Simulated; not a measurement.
# Single-point calculation of GdAl₃Pd₂

GdAl₃Pd₂ (P6/mmm, 6 atoms in the cell), computed with DFT, PBEsol, plane waves, PAW, spin-polarised.

The structure derives from an entry of the Crystallography Open Database. Figures and captions count atoms from 1; the log counts them from 0 in places.

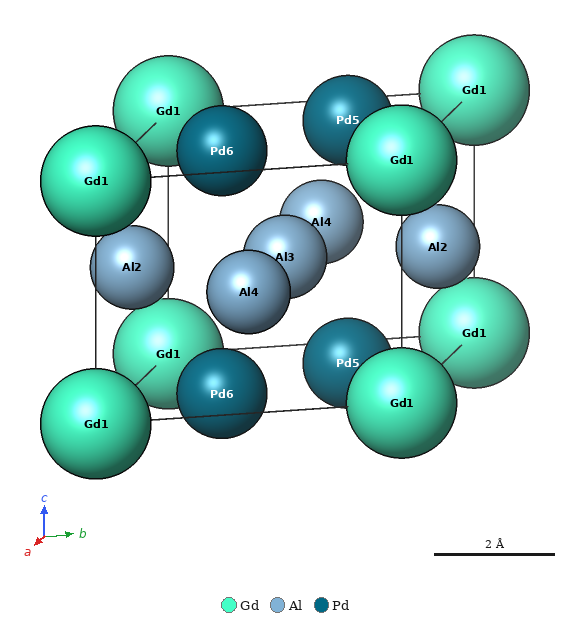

Fig. 1: The structure as given in the input (spheres-only view of the cell of the calculation, seen slightly off an axis; atoms are numbered from 1 in the order of the input). An atom can appear more than once, as a periodic image.

Input file:
```yaml
crystal:
  lattice:
    - [5.3623999456, 0.0, 0.0]
    - [-2.6811999728, 4.6439745781, 0.0]
    - [0.0, 0.0, 4.182572191]
  atoms:
    - { symbol: Gd, position: [0.0, 0.0, 0.0], spin: 7.69 }
    - { symbol: Al, position: [0.5, 0.0, 0.5] }
    - { symbol: Al, position: [0.5, 0.5, 0.5] }
    - { symbol: Al, position: [0.0, 0.5, 0.5] }
    - { symbol: Pd, position: [0.3333333333, 0.6666666667, 0.0] }
    - { symbol: Pd, position: [0.6666666667, 0.3333333333, 0.0] }
basis:
  ecutwfc: "600 eV"
kpoints:
  mp_grid: { grid: [9, 9, 8] }
hamiltonian:
  xc: pbesol
scf:
  occupations: { method: gaussian, width: 0.05 }
  lower_state_search: "off"
output:
  forces: true
  eigenvalues: true
  stress: true
magnetization:
  spin_polarized: true
```

Launch command:
```bash
dft run input.yaml --threads 8 --pin off --max-ram 14336MiB --backend cpu --events-out ev --progress --plain --runs-dir out
```

Log:
```
Engine: dft, aarch64-unknown-linux-gnu
Pseudopotentials: kind: paw
Pseudopotential: Gd, paw, valence charge 18, recommended cutoff 420 eV (normal), Gd.paw
Pseudopotential: Al, paw, valence charge 3, recommended cutoff 420 eV (normal), Al.paw
Pseudopotential: Pd, paw, valence charge 18, recommended cutoff 420 eV (normal), Pd.paw
Functional definition: PBEsol
  exchange = pbesol_x
  correlation = pbesol_c
Crystal: 6 atoms, lattice volume = 104.158 Å³
Basis set: ecut = 600 eV, 3497 PW (Γ), exchange–correlation on 90×90×72 points (8 copies of the dense FFT grid, shifted against one another)
Bands: 43, of which v1, the nominal top of the filled ones, is band 32 counted from 1 (31 counted from 0)
Symmetry: 24 space group operations
Space group: P6/mmm (ITA 191), of the structure as read, at distance tolerance 4.7e-5 Å
Magnetic group: BNS 191.233 (UNI 1463), of the structure as read, at distance tolerance 4.7e-5 Å
k-points: 60 of 648
Non-local potential: Gd, projectors of the file, l = 0: 3, l = 1: 2, l = 2: 2, l = 3: 3
Non-local potential: Al, projectors of the file, l = 0: 2, l = 1: 2, l = 2: 1
Non-local potential: Pd, projectors of the file, l = 0: 2, l = 1: 2, l = 2: 2, l = 3: 1
PAW form: soft (Blöchl's): semilocal exchange-correlation on the pseudo side does not see the compensation charge
PAW frozen core: Gd, regenerated for the run's functional, and the local potential with it (the file was generated under x = pbe(κ = 0.804, μ = 0.2195149727645171), c = pbe(β = 0.06672455060314922))
PAW frozen core: Al, regenerated for the run's functional, and the local potential with it (the file was generated under x = pbe(κ = 0.804, μ = 0.2195149727645171), c = pbe(β = 0.06672455060314922))
PAW frozen core: Pd, regenerated for the run's functional, and the local potential with it (the file was generated under x = pbe(κ = 0.804, μ = 0.2195149727645171), c = pbe(β = 0.06672455060314922))
PAW one-centre angular grid: Gd, 590 points (default); XC on 64 Gauss nodes
PAW one-centre angular grid: Al, 110 points (default); XC on 64 Gauss nodes
PAW one-centre angular grid: Pd, 590 points (default); XC on 64 Gauss nodes
Initial density: superposition of atomic densities (chi_scale 0.1, normalization cell, long waves kept (reshape's long-wave potential 0.00 eV rms))
Starting moments: Σ|m| = 7.69 μB on 1 of 6 sites
Initial wavefunctions: pseudopotential atomic-orbital guess
Functional: x = pbesol(κ = 0.804, μ = 0.12345679012345678), c = pbesol(β = 0.046)
SCF iter   1: F=—  HF=-24676.886946 eV  |F-HF|=—  |Δ(HF+E_count)|=         —  Δρ=5.36e-1 (↑2.74e-1 ↓5.36e-1)  dr2=1.05e3  dr2_m=3.03e1  M=1.111 μB ∫|m|=1.708 μB  β_m=0.02  ethr=3.10e-3  ⟨swp⟩=7.1  Hψ=21031  notcnv=0  defer=1
Mixer restart at iter 1: flushing history
preconditioner: auto → Kerker (q_TF=auto, 2.509 Å⁻¹)  [metal: Δε(μ)=0.010 eV  Ē_g=7.991 eV  σ=0.050 eV  W_gap=0.11  n_scr=26 (ndim 8)  ℏωp=23.6 eV  f_vac=0.000  D(μ)=5.43/eV (n_scr^D=46)]
spin=Collinear: Kerker preconditioning applied to the charge; magnetization (m = ρ↑ − ρ↓) channel mixes plain (no charge-response kernel on spin).
SCF iter   2: F=—  HF=-24656.174456 eV  |F-HF|=—  |Δ(HF+E_count)|=    2.07e1  Δρ=5.07e-1 (↑2.52e-1 ↓5.07e-1)  dr2=9.04e2  dr2_m=2.83e1  M=1.022 μB ∫|m|=1.486 μB  β_m=0.03  ethr=3.10e-3  ⟨swp⟩=2.7  Hψ=10085  notcnv=0  defer=520
Mixer restart at iter 2: flushing history
SCF iter   3: F=—  HF=-24638.654388 eV  |F-HF|=—  |Δ(HF+E_count)|=    1.75e1  Δρ=4.11e-1 (↑2.22e-1 ↓4.11e-1)  dr2=6.47e2  dr2_m=1.68e1  M=1.952 μB ∫|m|=2.048 μB  β_m=0.03  ethr=3.10e-3  ⟨swp⟩=2.9  Hψ=10277  notcnv=0  defer=503
Mixer restart at iter 3: flushing history
SCF iter   4: F=—  HF=-24630.359025 eV  |F-HF|=—  |Δ(HF+E_count)|=    8.30e0  Δρ=1.86e-1 (↑1.57e-1 ↓1.86e-1)  dr2=9.93e1  dr2_m=1.53e1  M=7.251 μB ∫|m|=7.644 μB  β_m=0.12  ethr=3.10e-3  ⟨swp⟩=3.2  Hψ=10093  notcnv=0  defer=488
Mixer restart at iter 4: flushing history
SCF iter   5: F=—  HF=-24627.875176 eV  |F-HF|=—  |Δ(HF+E_count)|=    2.48e0  Δρ=1.69e-1 (↑1.39e-1 ↓1.69e-1)  dr2=7.63e1  dr2_m=1.28e1  M=7.168 μB ∫|m|=7.520 μB  β_m=0.16  ethr=3.10e-3  ⟨swp⟩=2.4  Hψ=7095  notcnv=0  defer=428
Mixer restart at iter 5: flushing history
SCF iter   6: F=—  HF=-24625.130644 eV  |F-HF|=—  |Δ(HF+E_count)|=    2.74e0  Δρ=1.48e-1 (↑1.17e-1 ↓1.48e-1)  dr2=5.46e1  dr2_m=9.82e0  M=7.118 μB ∫|m|=7.483 μB  β_m=0.23  ethr=3.10e-3  ⟨swp⟩=2.1  Hψ=7262  notcnv=0  defer=428
Mixer restart at iter 6: flushing history
SCF iter   7: F=—  HF=-24622.284369 eV  |F-HF|=—  |Δ(HF+E_count)|=    2.85e0  Δρ=1.21e-1 (↑9.28e-2 ↓1.21e-1)  dr2=3.50e1  dr2_m=6.44e0  M=7.032 μB ∫|m|=7.412 μB  β_m=0.35  ethr=3.10e-3  ⟨swp⟩=2.6  Hψ=8932  notcnv=0  defer=454
Mixer restart at iter 7: flushing history
SCF iter   8: F=—  HF=-24619.522245 eV  |F-HF|=—  |Δ(HF+E_count)|=    2.76e0  Δρ=8.51e-2 (↑6.35e-2 ↓8.51e-2)  dr2=1.79e1  dr2_m=3.06e0  M=6.935 μB ∫|m|=7.303 μB  β_m=0.60  ethr=3.10e-3  ⟨swp⟩=2.5  Hψ=8158  notcnv=0  defer=453
Mixer restart at iter 8: flushing history
SCF iter   9: F=—  HF=-24617.523297 eV  |F-HF|=—  |Δ(HF+E_count)|=    2.00e0  Δρ=4.37e-2 (↑3.16e-2 ↓4.37e-2)  dr2=5.93e0  dr2_m=6.31e-1  M=6.845 μB ∫|m|=7.169 μB  β_m=0.30  ethr=3.10e-3  ⟨swp⟩=2.4  Hψ=9411  notcnv=0  defer=481
Mixer restart at iter 9: flushing history
spin-set hold released at iteration 9 (site moments contracting): the magnetisation degrees of freedom join the quasi-Newton model from the next iteration; the mixer history was flushed
SCF iter  10: F=—  HF=-24618.463269 eV  |F-HF|=—  |Δ(HF+E_count)|=   9.40e-1  Δρ=3.30e-2 (↑2.12e-2 ↓3.30e-2)  dr2=1.15e0  dr2_m=4.80e-1  M=6.976 μB ∫|m|=7.177 μB  β_m=0.65  ethr=3.10e-3  ⟨swp⟩=2.3  Hψ=8026  notcnv=0  defer=483
SCF iter  11: F=—  HF=-24620.544477 eV  |F-HF|=—  |Δ(HF+E_count)|=    2.08e0  Δρ=2.33e-2 (↑2.33e-2 ↓2.28e-2)  dr2=3.05e0  dr2_m=2.36e-3  M=6.995 μB ∫|m|=7.188 μB  β_m=0.58  ethr=1.82e-3  ⟨swp⟩=2.3  Hψ=10627  notcnv=0  defer=475
SCF iter  12: F=—  HF=-24620.083261 eV  |F-HF|=—  |Δ(HF+E_count)|=   4.61e-1  Δρ=4.67e-3 (↑4.67e-3 ↓3.78e-3)  dr2=7.97e-2  dr2_m=4.33e-4  M=7.070 μB ∫|m|=7.198 μB  β_m=0.58  ethr=1.82e-3  ⟨swp⟩=3.2  Hψ=8450  notcnv=0  defer=475
SCF iter  13: F=—  HF=-24620.070783 eV  |F-HF|=—  |Δ(HF+E_count)|=   1.25e-2  Δρ=1.05e-3 (↑1.04e-3 ↓1.05e-3)  dr2=6.98e-3  dr2_m=5.14e-5  M=7.054 μB ∫|m|=7.169 μB  β_m=0.61  ethr=1.27e-4  ⟨swp⟩=2.9  Hψ=10432  notcnv=0  defer=463
SCF iter  14: F=—  HF=-24620.065172 eV  |F-HF|=—  |Δ(HF+E_count)|=   5.61e-3  Δρ=6.95e-4 (↑5.68e-4 ↓6.95e-4)  dr2=2.84e-3  dr2_m=2.49e-5  M=7.053 μB ∫|m|=7.168 μB  β_m=0.79  ethr=1.11e-5  ⟨swp⟩=2.0  Hψ=6547  notcnv=0  defer=463
SCF iter  15: F=—  HF=-24620.064466 eV  |F-HF|=—  |Δ(HF+E_count)|=   7.05e-4  Δρ=5.34e-4 (↑2.14e-4 ↓5.34e-4)  dr2=8.02e-4  dr2_m=6.45e-5  M=7.049 μB ∫|m|=7.157 μB  β_m=0.90  ethr=4.50e-6  ⟨swp⟩=2.0  Hψ=7987  notcnv=0  defer=463
SCF iter  16: F=—  HF=-24620.064363 eV  |F-HF|=—  |Δ(HF+E_count)|=   1.03e-4  Δρ=1.28e-4 (↑1.24e-4 ↓1.28e-4)  dr2=1.46e-4  dr2_m=2.08e-6  M=7.049 μB ∫|m|=7.156 μB  β_m=0.95  ethr=1.27e-6  ⟨swp⟩=2.0  Hψ=7353  notcnv=0  defer=463
SCF iter  17: F=—  HF=-24620.064337 eV  |F-HF|=—  |Δ(HF+E_count)|=   2.58e-5  Δρ=3.67e-5 (↑2.70e-5 ↓3.67e-5)  dr2=7.22e-6  dr2_m=2.83e-7  M=7.050 μB ∫|m|=7.156 μB  β_m=0.97  ethr=2.32e-7  ⟨swp⟩=2.1  Hψ=5492  notcnv=0  defer=463
SCF iter  18: F=—  HF=-24620.064303 eV  |F-HF|=—  |Δ(HF+E_count)|=   3.40e-5  Δρ=6.01e-6 (↑6.01e-6 ↓5.82e-6)  dr2=1.85e-7  dr2_m=1.95e-9  M=7.050 μB ∫|m|=7.156 μB  β_m=0.99  ethr=1.15e-8  ⟨swp⟩=2.0  Hψ=7569  notcnv=0  defer=463
SCF iter  19: F=-24620.064303 eV  HF=-24620.064303 eV  |F-HF|=2.86e-9  |Δ(HF+E_count)|=   3.60e-8  Δρ=9.81e-7 (↑9.81e-7 ↓9.58e-7)  dr2=4.84e-9  dr2_m=1.86e-11  M=7.050 μB ∫|m|=7.156 μB  ethr=1.59e-10  ⟨swp⟩=12.3  Hψ=24464  notcnv=0
SCF 1 converged in 19 iterations: F = -24620.064303 eV  dr2 = 4.84e-9
  greatest PAW one-centre occupation: 0.999 electrons in one spin orbital (limit 2), on the Gd atom at site 0 (counted from 0), in its partial waves of l = 0
```

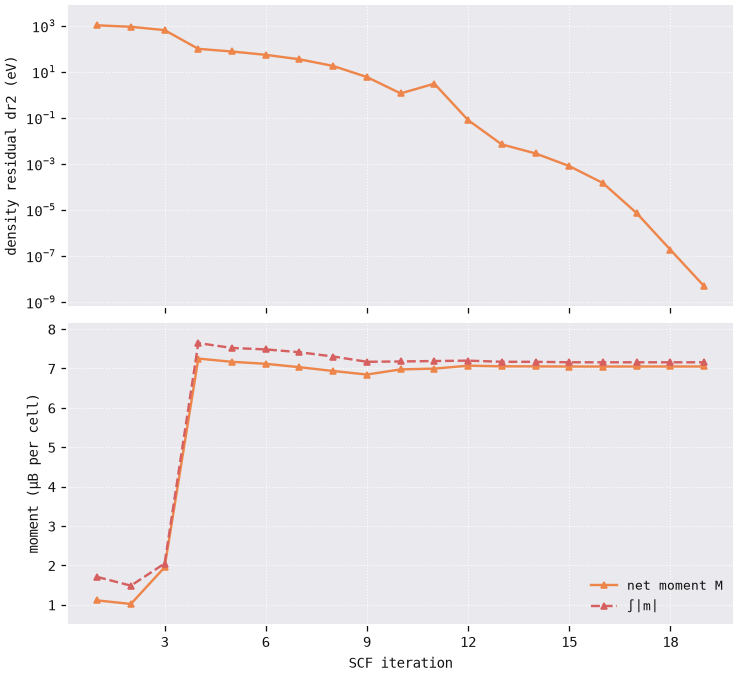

Fig. 2: Convergence of the self-consistent field: density residual dr2 and magnetic moment against the SCF iteration. The residual comes down, with one marked jump up, by a factor of about 2.5, at step 11. The net moment goes from 1.1 to 7.0 μB per cell.

```
SCF converged after 19 iterations
Magnetization: 7.0500 μB (35.0250 up, 27.9750 down)
Absolute magnetization: 7.1567 μB (∫|ρ↑−ρ↓|, with the PAW one-centre terms)
Spin contamination: 0.0320 ħ² per cell (⟨S²⟩ above its minimum at these occupations)
Per-site moments (μB) at R_I (Å): [(6.981667116813627, 1.2770930089832597), (-0.007737754392229106, 1.0732735787824208), (-0.007737754392228496, 1.0732735787824208), (-0.007737754392228485, 1.0732735787824208), (-0.0070752927866289065, 1.0732735787824208), (-0.007075292786629264, 1.0732735787824208)]
Free energy (F): -24620.064303 eV
Harris-Foulkes:  -24620.064303 eV  (|F-HF|=2.86e-9)
Internal energy: -24620.061773 eV  (E = F + TS)
E sigma→0 (E₀):  -24620.063038 eV
Entropy (-TS):   -0.002531 eV (-0.422 meV/atom)
Fermi energy:    13.232079 eV
--- Per-component energies (eV) ---
  E_band       = -474.070455
  E_kinetic    = 1505.610730
  E_local      = -7796.796683  (includes V_loc(G=0)·N_el)
  E_nonlocal   = 757.780397
  E_hartree    = 3301.571576
  E_xc         = -689.397915
  E_vxc        = -767.717791  (∫ρ·V_xc dr)
  E_paw        = -15080.690580  (= ΣΔE_a)
  E_vpaw       = -776.094826  (= ΣTr[D̂ρ^β])
  E_aug_tail   = 0.000072  (compensation charges beyond the density's cutoff)
  E_ewald      = -6619.463006
  E_core_change = 1.323636  (= ΣΔE_core)
  E_smearing   = -0.002531  (= −TS)
  E_closure    = 0.000000  (closes the sum)
  Σ components = -24620.064303   (vs F -24620.064303, Δ=0.00e0)
--- Forces (eV/Å), atoms counted from 1 ---
  atom   1  Gd     0.00000000     0.00000000     0.00000000
  atom   2  Al     0.00000000     0.00000000     0.00000000
  atom   3  Al    -0.00000000     0.00000000     0.00000000
  atom   4  Al    -0.00000000    -0.00000000     0.00000000
  atom   5  Pd     0.00000000    -0.00000000    -0.00000000
  atom   6  Pd     0.00000000     0.00000000     0.00000000
  max |Σ_I F_I| component: 9.25e-18 eV/Å
--- Stress (GPa, compression-positive) ---
       -0.011690       0.000000      -0.000000
       -0.000000      -0.011690       0.000000
       -0.000000       0.000000      -0.023318
  P = ⅓ Tr σ = -0.0156 GPa (-0.156 kbar)
--- Band table (eV; the first three rows and the last of 120) ---
  k-point 0 ↑: bands = ["-71.6488", "-71.6437", "-37.5451", "-37.5375", "-37.3472", "-37.3472", "-37.3067", "-37.3067", "-31.5367", "-8.9571", "-8.9571", "-8.9354", "3.6894", "7.4433", "8.5649", "8.7218", "8.7218", "8.8758", "8.8758", "8.8914", "8.9043", "8.9261", "9.0791", "9.0791", "9.2105", "9.2105", "9.7227", "9.7227", "9.8664", "9.8664", "10.9889", "10.9889", "12.3705", "12.4488", "12.9144", "13.0241", "13.0241", "15.6126", "15.6126", "16.7457", "17.1472", "17.1472", "18.0792"]
  k-point 1 ↑: bands = ["-71.6488", "-71.6437", "-37.5454", "-37.5376", "-37.3471", "-37.3471", "-37.3067", "-37.3067", "-31.5363", "-8.9555", "-8.9555", "-8.9494", "3.8439", "7.6096", "8.5426", "8.5459", "8.5459", "8.8776", "8.8776", "8.8914", "8.9045", "8.9262", "9.0302", "9.0302", "9.3664", "9.3664", "9.5643", "9.5643", "9.9609", "9.9609", "11.1785", "11.1785", "11.3698", "12.7231", "12.9657", "12.9657", "13.0984", "15.8555", "15.8555", "16.8869", "16.8869", "17.3382", "17.3572"]
  k-point 2 ↑: bands = ["-71.6488", "-71.6437", "-37.5461", "-37.5379", "-37.3470", "-37.3470", "-37.3067", "-37.3067", "-31.5353", "-8.9829", "-8.9518", "-8.9518", "4.2873", "8.1006", "8.2619", "8.2619", "8.3654", "8.8827", "8.8827", "8.8936", "8.9050", "8.9266", "9.0137", "9.0137", "9.3332", "9.3332", "9.5127", "9.5127", "10.0473", "10.0473", "10.2065", "11.6736", "11.6736", "12.0965", "12.8334", "12.8334", "13.9024", "16.2181", "16.2181", "16.3013", "16.5150", "16.5150", "18.2274"]
  k-point 59 ↓: bands = ["-71.6516", "-71.6516", "-37.5457", "-37.5457", "-37.3579", "-37.3336", "-37.3336", "-37.3095", "-28.4767", "-6.8229", "-6.7418", "-6.7418", "6.3787", "6.3787", "7.4368", "8.7334", "8.7334", "8.9975", "9.6158", "9.6158", "9.6270", "9.6270", "9.9611", "10.9950", "11.1526", "11.1526", "11.5519", "12.2535", "13.8410", "13.8410", "14.0610", "14.1035", "14.1035", "14.1370", "14.1810", "14.3129", "14.3129", "16.1404", "16.1404", "17.5761", "18.2618", "18.8742", "18.8742"]
```

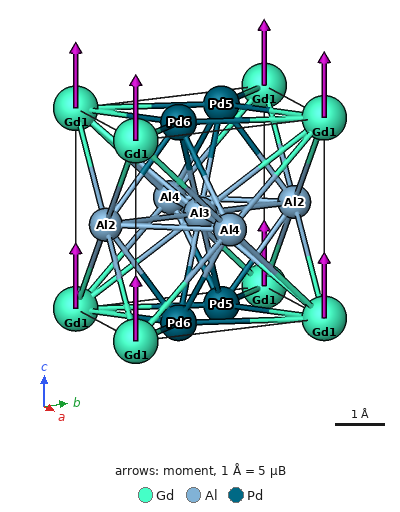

Fig. 3: Magnetic moments of the sites as pink arrows (ball-and-stick view of the cell of the calculation, seen slightly off an axis; atoms are numbered from 1 in the order of the input); small moments hardly show. The run is collinear, so the axis drawn is arbitrary. Site moments: Gd1 (6.98 μB). They are counted near the atoms and needn't add up to the moment of the cell.

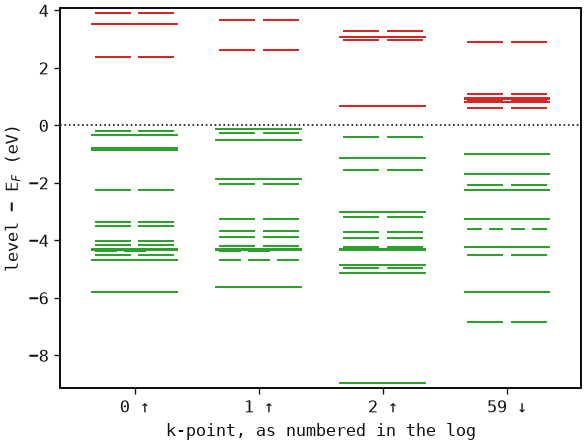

Fig. 4: Kohn–Sham levels near the Fermi level (dotted) at the few k-points that the log prints; levels within 0.02 eV of each other stand side by side. The system is metallic on the full mesh.

Results in brief:

```tsv
quantity	value
outcome	converged
space group (tolerance 0.01 Å)	P6/mmm (191)
electrons treated	63
free energy	−24620.0643 eV
Fermi energy	13.232 eV
gap on the k-point mesh	none (metallic)
net moment of the cell	7.05 μB
integrated absolute moment	7.16 μB
pressure	−0.02 GPa
largest force (length of the vector)	under 0.001 eV/Å
hardware	8 threads of Arm Neoverse V2, 24 GiB of memory available, shared host
wall time	10 s (CPU time 73 s)
peak memory	1.1 GiB
```

Settings chosen away from the usual ones: basis.ecutwfc set to 600 eV (from 420).
